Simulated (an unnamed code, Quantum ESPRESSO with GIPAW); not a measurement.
## 1H and 25Mg NMR of KMgH3, calculated

The task is to compute the NMR parameters of KMgH3 site by site.

Method: DFT, PBE, plane-wave PAW (pslibrary 1.0.0 recipes), scalar-relativistic, GIPAW; a patched development version of the program, in Quantum ESPRESSO with GIPAW 8.0dev (patched build).

## Step 1: Set-up

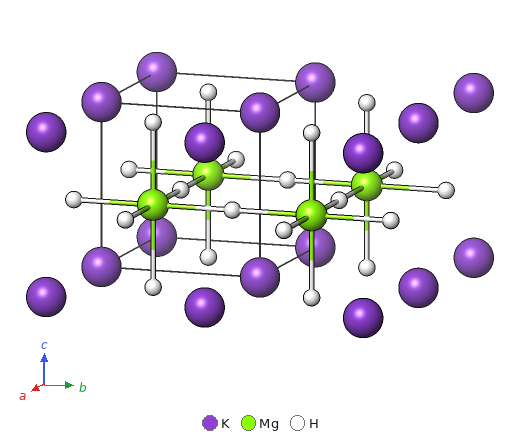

The cell as given, slightly off an axis (potassium purple, magnesium green, hydrogen white). 2×2×1 cells are drawn. Some periodic images of atoms are drawn too.

The cell is an entry of the Crystallography Open Database; it need not be the form that is stable at ambient conditions.

A relaxation of the hydrogen atoms beforehand (unnamed code) moved none by more than 0.003 Å.

## Step 2: The SCF step

GIPAW is a response on top of the ground state, so the wavefunctions come first. Their errors pass straight into the induced current, hence the tight threshold. No empty states are asked for: the response is solved without them. The D3 switch adds an energy alone and leaves the states untouched. The mesh has a spacing of 0.27 Å⁻¹ at most. The PAW files were made with ld1.x from the pslibrary 1.0.0 recipes, with GIPAW reconstruction switched on.

scf.in reads:

```
&control
  calculation = 'scf'
  prefix = 'x'
  outdir = './tmp/'
  pseudo_dir = './'
/
&system
  ibrav = 0
  nat = 5
  ntyp = 3
  ecutwfc = 65
  ecutrho = 390
  nbnd = 11
  vdw_corr = 'grimme-d3'
  dftd3_version = 4
/
&electrons
  conv_thr = 1.0d-10
  mixing_beta = 0.7
  electron_maxstep = 100
/
ATOMIC_SPECIES
  K 39.098 K.pbe-spn-kjpaw_psl.1.0.0-gipaw.UPF
  Mg 24.305 Mg.pbe-spnl-kjpaw_psl.1.0.0-gipaw.UPF
  H 1.008 H.pbe-kjpaw_psl.1.0.0-gipaw.UPF
CELL_PARAMETERS angstrom
  4.02500000 0.00000000 0.00000000
  0.00000000 4.02500000 0.00000000
  0.00000000 0.00000000 4.02500000
ATOMIC_POSITIONS crystal
  K 0.00000000 0.00000000 0.00000000
  Mg 0.50000000 0.50000000 0.50000000
  H 0.50000000 0.50000000 0.00000000
  H 0.50000000 0.00000000 0.50000000
  H 0.00000000 0.50000000 0.50000000
K_POINTS automatic
  6 6 6 1 1 1
```

Started as:

```bash
$ mpirun -np 2 pw.x -nk 2 -in scf.in > scf.out
```

Output:

```text
using ibrav=0 with symmetry is DISCOURAGED, use correct ibrav instead

     bravais-lattice index     =            0
     lattice parameter (alat)  =       7.6061  a.u.
     unit-cell volume          =     440.0421 (a.u.)^3
     number of atoms/cell      =            5
     number of atomic types    =            3
     number of electrons       =        22.00
     number of Kohn-Sham states=           11
     kinetic-energy cutoff     =      65.0000  Ry
     charge density cutoff     =     390.0000  Ry
     scf convergence threshold =      1.0E-10
     mixing beta               =       0.7000
     number of iterations used =            8  plain     mixing
     Exchange-correlation= SLA-PW-PBX-PBC
                           (   1   4   3   4   0   0   0)
[...]
K                 9.00    39.09800     K ( 1.00)
     Mg               10.00    24.30500     Mg( 1.00)
     H                 1.00     1.00800     H ( 1.00)

     48 Sym. Ops., with inversion, found
[...]
DFT-D3 Dispersion Correction (3-body terms):
       Reference C6 values for interpolation:

         atom   Coordination number   C6
         H          0.912             6.05
         H          0.000            15.18
         Mg         0.000          1366.75
         Mg         0.963           902.54
         Mg         1.950           351.12
         K          0.000          9967.00
         K          0.977           676.04

       Values used:

         atom   Coordination number  R0_AB[au]  C6      C8
         K         18.584            4.007    676.04 129074.98
         Mg        11.720            3.292    351.12  31436.69
         H          2.921            2.062      6.05     73.18
         H          2.921            2.062      6.05     73.18
         H          2.921            2.062      6.05     73.18

         Molecular C6 ( Ry / a.u.^6 ) =      2655.98

     number of k points=    10
[...]
Dense  grid:    57363 G-vectors     FFT dimensions: (  48,  48,  48)

     Smooth grid:    31343 G-vectors     FFT dimensions: (  40,  40,  40)

     Check: negative core charge=   -0.000011

     Initial potential from superposition of free atoms

     starting charge      21.9802, renormalised to      22.0000
     Starting wfcs are   16 randomized atomic wfcs

     Self-consistent Calculation

     iteration #  1     ecut=    65.00 Ry     beta= 0.70
     Davidson diagonalization with overlap
     ethr =  1.00E-02,  avg # of iterations =  2.0

     total energy              =    -258.00382444 Ry
     estimated scf accuracy    <       0.25011057 Ry

     iteration #  2     ecut=    65.00 Ry     beta= 0.70
     Davidson diagonalization with overlap
     ethr =  1.14E-03,  avg # of iterations =  2.2

     total energy              =    -258.04707529 Ry
     estimated scf accuracy    <       0.00235338 Ry

     iteration #  3     ecut=    65.00 Ry     beta= 0.70
     Davidson diagonalization with overlap
     ethr =  1.07E-05,  avg # of iterations =  5.0

     total energy              =    -258.05072311 Ry
     estimated scf accuracy    <       0.00034255 Ry

[...]
total energy              =    -258.05079129 Ry
[...]
total energy              =    -258.05079649 Ry
[...]
total energy              =    -258.05079668 Ry
[...]
iteration #  7     ecut=    65.00 Ry     beta= 0.70
     Davidson diagonalization with overlap
     ethr =  7.51E-11,  avg # of iterations =  5.0

     total energy              =    -258.05079669 Ry
     estimated scf accuracy    <          5.1E-09 Ry

     iteration #  8     ecut=    65.00 Ry     beta= 0.70
     Davidson diagonalization with overlap
     ethr =  2.32E-11,  avg # of iterations =  2.0

     End of self-consistent calculation
     [one-electron energies left out]

!    total energy              =    -258.05079669 Ry
     total all-electron energy =     -1608.559758 Ry
     estimated scf accuracy    <          3.8E-11 Ry

     The total energy is the sum of the following terms:
     one-electron contribution =    -130.72866309 Ry
     hartree contribution      =      67.08399353 Ry
     xc contribution           =     -31.01777631 Ry
     ewald contribution        =     -92.96669923 Ry
     DFT-D3 Dispersion         =      -0.05036168 Ry
     one-center paw contrib.   =     -70.37128992 Ry

     convergence has been achieved in   8 iterations
[...]
JOB DONE.
```

It converged in 8 cycles to an estimated accuracy of 4e-11 Ry, on 10 irreducible k-points.

## Step 3: GIPAW: job nmr

A uniform field breaks periodicity, so gipaw.x applies it as a wave of small q and takes the limit. It solves for the first-order states, builds the induced current and gets the field at each nucleus by Biot–Savart; the PAW spheres add what the smooth waves miss near the nuclei. pawproj makes the reconstruction use the PAW data sets' own projectors.

nmr.in reads:

```
&inputgipaw
  job = 'nmr'
  prefix = 'x'
  tmp_dir = './tmp/'
  restart_mode = 'from_scratch'
  verbosity = 'low'
  q_gipaw = 0.01
  spline_ps = .true.
  conv_threshold = 1.0d-14
  use_nmr_macroscopic_shape = .true.
  pawproj(1) = .true.
  pawproj(2) = .true.
  pawproj(3) = .true.
/
```

Started as:

```bash
$ mpirun -np 2 gipaw.x -nk 2 -in nmr.in > nmr.out
```

Output:

```text
[banner, memory and clock lines left out]
[a note of our patched build left out]

     Parallelizing q-star over 1 images

     IMPORTANT: XC functional enforced from input :
     Exchange-correlation= PBE
                           (   1   4   3   4   0   0   0)
     Any further DFT definition will be discarded
     Please, verify this is what you really want

     Check: negative core charge=   -0.000011
[...]
projs nearly linearly dependent: l=0  n1,n2= 1, 2  s=  0.99585241
[...]
projs nearly linearly dependent: l=0  n1,n2= 1, 2  s=  0.99968852
[...]
alpha_pv=    147.9575 eV

     spline_ps is .false., expect some extrapolation errors

     q-space interpolation up to    78.00 Rydberg

     GIPAW job: nmr
     NMR macroscopic correction: yes
             0.6667          0.0000          0.0000
             0.0000          0.6667          0.0000
             0.0000          0.0000          0.6667
[...]
Computing the magnetic susceptibility     isolve=0    ethr=  0.1000E-13
     Starting from scratch
     k-point #    1 of     5      pool #  1
     cdiaghg: 1 of 19 basis vectors are nearly dependent and left out; further cases are not reported
     cdiaghg: 1 of 19 basis vectors are nearly dependent and left out; further cases are not reported
[...]
cdiaghg: 1 of 18 basis vectors are nearly dependent and left out; further cases are not reported
[...]
End of magnetic susceptibility calculation

     f-sum rule (1st term):
           -18.9739          0.0000          0.0000
             0.0000        -18.9739          0.0000
             0.0000          0.0000        -18.9739

     f-sum rule (2nd term):
            -0.2321          0.0000          0.0000
             0.0000         -0.2321          0.0000
             0.0000          0.0000         -0.2321

     f-sum rule (should be   -19.2062):
           -19.2061          0.0000          0.0000
             0.0000        -19.2061          0.0000
             0.0000          0.0000        -19.2061

[... susceptibilities left out ...]
     Contributions to the NMR chemical shifts: -------------------------------

     Macroscopic shape contribution in ppm:                    6.02
             6.0179         -0.0000         -0.0000
            -0.0000          6.0179         -0.0000
            -0.0000         -0.0000          6.0179

     Core contribution in ppm:

     Atom  1  K   pos: (  0.000000  0.000000  0.000000)  core sigma:        1193.41
     Atom  2  Mg  pos: (  0.500000  0.500000  0.500000)  core sigma:         412.82
     Atom  3  H   pos: (  0.500000  0.500000  0.000000)  core sigma:           0.00
     Atom  4  H   pos: (  0.500000  0.000000  0.500000)  core sigma:           0.00
     Atom  5  H   pos: (  0.000000  0.500000  0.500000)  core sigma:           0.00

     Bare contribution in ppm:

     Atom  1  K   pos: (  0.000000  0.000000  0.000000)  bare sigma:         120.26
[...]
Atom  2  Mg  pos: (  0.500000  0.500000  0.500000)  bare sigma:         100.21
[...]
Atom  3  H   pos: (  0.500000  0.500000  0.000000)  bare sigma:          19.67
[...]
Atom  4  H   pos: (  0.500000  0.000000  0.500000)  bare sigma:          19.67
[...]
Atom  5  H   pos: (  0.000000  0.500000  0.500000)  bare sigma:          19.67
[...]
Diamagnetic contribution in ppm:

     Atom  1  K   pos: (  0.000000  0.000000  0.000000)  dia sigma:          -4.09
[...]
Atom  2  Mg  pos: (  0.500000  0.500000  0.500000)  dia sigma:         168.43
[...]
Atom  3  H   pos: (  0.500000  0.500000  0.000000)  dia sigma:           0.98
[...]
Atom  4  H   pos: (  0.500000  0.000000  0.500000)  dia sigma:           0.98
[...]
Atom  5  H   pos: (  0.000000  0.500000  0.500000)  dia sigma:           0.98
[...]
Paramagnetic contribution in ppm:

     Atom  1  K   pos: (  0.000000  0.000000  0.000000)  para sigma:        -236.84
[...]
Atom  2  Mg  pos: (  0.500000  0.500000  0.500000)  para sigma:         238.86
[...]
Atom  3  H   pos: (  0.500000  0.500000  0.000000)  para sigma:           0.00
[...]
Atom  4  H   pos: (  0.500000  0.000000  0.500000)  para sigma:           0.00
[...]
Atom  5  H   pos: (  0.000000  0.500000  0.500000)  para sigma:           0.00
[...]
Paramagnetic US occ-occ contribution in ppm:

     Atom  1  K   pos: (  0.000000  0.000000  0.000000)  para_oo sigma:          -0.43
[...]
Atom  2  Mg  pos: (  0.500000  0.500000  0.500000)  para_oo sigma:          -0.39
[...]
Atom  3  H   pos: (  0.500000  0.500000  0.000000)  para_oo sigma:           0.00
[...]
Atom  4  H   pos: (  0.500000  0.000000  0.500000)  para_oo sigma:           0.00
[...]
Atom  5  H   pos: (  0.000000  0.500000  0.500000)  para_oo sigma:           0.00
[...]
Paramagnetic US L_R Q_R contribution in ppm:

     Atom  1  K   pos: (  0.000000  0.000000  0.000000)  para_lq sigma:         112.26
[...]
Atom  2  Mg  pos: (  0.500000  0.500000  0.500000)  para_lq sigma:        -358.71
[...]
Atom  3  H   pos: (  0.500000  0.500000  0.000000)  para_lq sigma:           0.00
[...]
Atom  4  H   pos: (  0.500000  0.000000  0.500000)  para_lq sigma:           0.00
[...]
Atom  5  H   pos: (  0.000000  0.500000  0.500000)  para_lq sigma:           0.00
[...]
Total NMR chemical shifts in ppm: ---------------------------------------
     (adopting the Simpson convention for anisotropy and asymmetry)-----------

     Atom  1  K   pos: (  0.000000  0.000000  0.000000)  Total sigma:        1190.59
          1190.5888         -0.0000         -0.0000
             0.0000       1190.5888          0.0000
            -0.0000          0.0000       1190.5888

     K       1    anisotropy:     -0.00    eta:    0.0000
[...]
Atom  2  Mg  pos: (  0.500000  0.500000  0.500000)  Total sigma:         567.23
           567.2306          0.0000          0.0000
             0.0000        567.2306         -0.0000
             0.0000         -0.0000        567.2306

     Mg      2    anisotropy:      0.00    eta:    0.0000
[...]
Atom  3  H   pos: (  0.500000  0.500000  0.000000)  Total sigma:          26.67
            26.2839         -0.0000         -0.0000
            -0.0000         26.2839          0.0000
            -0.0000         -0.0000         27.4526

     H       3    anisotropy:      1.17    eta:    0.0000
[...]
Atom  4  H   pos: (  0.500000  0.000000  0.500000)  Total sigma:          26.67
[... its tensor is left out ...]
     Atom  5  H   pos: (  0.000000  0.500000  0.500000)  Total sigma:          26.67
[... its tensor is left out ...]
```

The f-sum rule is met to 1.0e-4 of 19.2 (5.2e-4 %). Converged shieldings require that this miss be small, but a small miss does not prove them.

From the symmetric part of each tensor, with principal values σ11 ≤ σ22 ≤ σ33: σ_iso is their mean, the span is σ33 − σ11 and the skew 3(σ_iso − σ22)/span. (gipaw.x prints an anisotropy in another convention.)

| site | atom no. | atoms in cell | σ_iso (ppm) | span (ppm) | skew |
| --- | --- | --- | --- | --- | --- |
| K | 1 | 1 | 1184.6 | 0.0 | - |
| Mg | 2 | 1 | 561.2 | 0.0 | - |
| H | 3 | 3 | 20.66 | 1.17 | 1.00 |

The printed totals hold a macroscopic shape term of 6.0 ppm, which is taken off the shieldings here and below (some reference lines add a sphere's term back, as they say). It is the term of a spherical sample, from the valence susceptibility, a rough estimate, since the susceptibility converges slowly and lacks part of the PAW terms. Differences within the crystal don't depend on it, but shieldings of different compounds can't be compared to better than a few ppm without it.

K and Mg sit on cubic site symmetry, where the tensor must be isotropic. An axis of order three or more runs through H, so two principal values coincide and the skew is ±1. In this run the largest span is that of H (site symmetry 4/mmm), with principal values 20.27, 20.27 and 21.43 ppm.

## Step 4: Electric field gradients

2H has a quadrupole moment, which couples to the field gradient and broadens the lines. The gradient is a property of the ground-state density and needs no response; it is taken from a second code that counts the whole PAW charge. C_Q = eQV_zz/h, with Q = 0.00285783 barn for 2H.

This step: DFT, PBE, plane-wave PAW, default files (PAW set soft_2), scalar-relativistic, field gradients (unnamed code), on the same atoms.

input.yaml reads:

```yaml
crystal:
  lattice:
    - [4.025, 0.0, 0.0]
    - [0.0, 4.025, 0.0]
    - [0.0, 0.0, 4.025]
  atoms:
    - { symbol: K, position: [0.0, 0.0, 0.0] }
    - { symbol: Mg, position: [0.5, 0.5, 0.5] }
    - { symbol: H, position: [0.5, 0.5, 0.0] }
    - { symbol: H, position: [0.5, 0.0, 0.5] }
    - { symbol: H, position: [0.0, 0.5, 0.5] }
kpoints:
  mp_grid: { grid: [6, 6, 6] }
scf:
  occupations: { method: fixed }
hamiltonian:
  xc: pbe
output:
  forces: false
  stress: false
  efg: { quadrupole_moments_barn: { K: 0.0603, Mg: 0.1994, H: 0.00285783 } }
  write_density: true
  write_potential: true
  elf: true
  volumetric_format: npy
```

Started as:

```bash
$ dft run input.yaml --threads 2 --pin off --max-ram 4096MiB --backend cpu --events-out ev --progress --plain --runs-dir out
```

Output:

```text
[... set-up, SCF cycles and energies left out ...]
--- PAW observables at the nuclei: V_zz in 10²¹ V/m², potentials from the cell's mean, atoms counted from 1 ---
  atom   1  K  V_zz =    -0.000000   η = 0.0000   by run symmetry: forbidden   C_q = -0.0000 MHz
  atom   2  Mg V_zz =    -0.000000   η = 0.0000   by run symmetry: forbidden   C_q = -0.0000 MHz
  atom   3  H  V_zz =    +0.495725   η = 0.0000   by run symmetry: allowed   C_q = +0.0343 MHz
  atom   4  H  V_zz =    +0.495725   η = 0.0000   by run symmetry: allowed   C_q = +0.0343 MHz
  atom   5  H  V_zz =    +0.495725   η = 0.0000   by run symmetry: allowed   C_q = +0.0343 MHz
--- Band table (eV; the first three rows and the last of 20) ---
  k-point 0: bands = ["-71.1909", "-37.9435", "-37.9435", "-37.9435", "-25.8835", "-9.3417", "-9.3417", "-9.3417", "-2.3817", "2.5983", "2.5983", "8.9035", "8.9035", "8.9035", "11.2060", "11.2060"]
  k-point 1: bands = ["-71.1909", "-37.9439", "-37.9435", "-37.9435", "-25.8805", "-9.4046", "-9.3367", "-9.3367", "-2.1212", "2.1769", "2.6970", "8.8025", "8.8025", "9.0539", "10.5265", "11.4708"]
  k-point 2: bands = ["-71.1909", "-37.9447", "-37.9434", "-37.9434", "-25.8745", "-9.5256", "-9.3266", "-9.3266", "-1.4187", "1.1590", "2.9154", "8.5887", "8.5887", "9.4651", "9.7870", "12.0058"]
  k-point 19: bands = ["-71.1908", "-37.9449", "-37.9449", "-37.9449", "-25.8496", "-9.4759", "-9.4759", "-9.4759", "0.9875", "0.9875", "0.9875", "5.4893", "8.7927", "8.7927", "8.7927", "13.2323"]

[the lines on potentials at the nuclei are left out]
```

Elapsed: 1.2 s, on 2 threads; peak memory 0.31 GiB; 2 s of CPU time.

The same from gipaw.x, job efg, which warns that it leaves out the neighbours' augmentation charge. V_zz in 10²¹ V/m²:

| site | unnamed code | gipaw.x | η_Q, first | η_Q, second |
| --- | --- | --- | --- | --- |
| H | 0.496 | 2.985 | 0.00 | 0.00 |

Among gradients over 0.05 the ratio is farthest from one on H, by 502 %; the first column is used below.

## Step 5: NMR parameters by site

Covalently bonded atoms count as neighbours within 1.18 times the sum of their radii. Otherwise a cation's neighbours lie within 1.2 times its shortest bond (1.3 for large cations, each anion's radius taken off where they differ), and an anion's are the cations that count it.

| site | atom no. | atoms in cell | surroundings | bonds (Å) | σ_iso (ppm) | C_Q (MHz) | η_Q |
| --- | --- | --- | --- | --- | --- | --- | --- |
| K | 1 | 1 | KH12 | 2.846 | 1184.6 | 0.00 | 0.00 |
| Mg | 2 | 1 | MgH6 | 2.012 | 561.2 | 0.00 | 0.00 |
| H | 3 | 3 | bound to Mg2K4 | 2.01 to 2.85 | 20.66 | 0.034 | 0.00 |

## Step 6: Other settings and structures

Each row names what was changed: another cutoff tests the basis; another cell volume at fixed fractional coordinates shows the pull of bond length; another mesh tests the sampling of the zone.

Changes of σ_iso (ppm) against the run above (PBE, cutoffs 65 and 390 Ry, mesh 6×6×6).

| run | f-sum miss | K | Mg | H |
| --- | --- | --- | --- | --- |
| cutoffs 80 and 480 Ry | 0.0020 | -0.1 | -0.6 | +0.01 |
| volume × 0.960 | 2.0e-4 | -8.8 | -4.2 | +0.03 |
| mesh 4×4×4 (coarse on purpose) | 0.0066 | +0.0 | +0.8 | +0.01 |

The largest move is -8.8 ppm, on K, from volume × 0.960.

## Step 7: Results

| Quantity | Value |
| --- | --- |
| 1H shielding without shape term | 20.66 ppm |
| 2H size of C_Q | 0.034 MHz |
| 25Mg shielding without shape term | 561.2 ppm |
| 39K shielding without shape term | 1184.6 ppm |

**Reading.** 1H has one site (bound to Mg2K4), with isotropic shielding 20.66 ppm (shape term left out). A shift needs a reference, δ = σ_ref − σ, fixed on measured compounds; for 1H of this kind at this level too few were at hand, or they scattered too widely about a line, so none is given. Going to cutoffs 80 and 480 Ry changes no isotropic shielding by more than 0.65 ppm, so the main run is converged in that respect. A finer mesh was not carried through on these files. The cheaper run with mesh 4×4×4 is off by 0.0086 ppm on H, and by 0.76 ppm at most. Hydrogen's values are less sure: spans of ¹H carry errors of some ppm on PAW files, the bulk susceptibility matters on its narrow scale, and it is treated as a fixed classical nucleus at 0 K. This build of gipaw.x prints that it is not audited and that its numbers are no references by themselves. It also reports spline_ps as false although the input sets it; why was not traced.

[Banner, clock, file and message-heading lines were taken out of the pw.x and gipaw.x logs.]

[Logs are printed without paths, hosts, clocks, repeated set-up lines and the standing remarks that a program may print on its own settings, such as how far it seeks lower states.]

[Hosts, paths, dates, database ids (printed as entryN), source tags and the programs' standing remarks are cut or masked in the printed files.]

[Where no reference line passes its bar on scatter, no shift is given, so a measured shift of this compound may stand uncompared.]
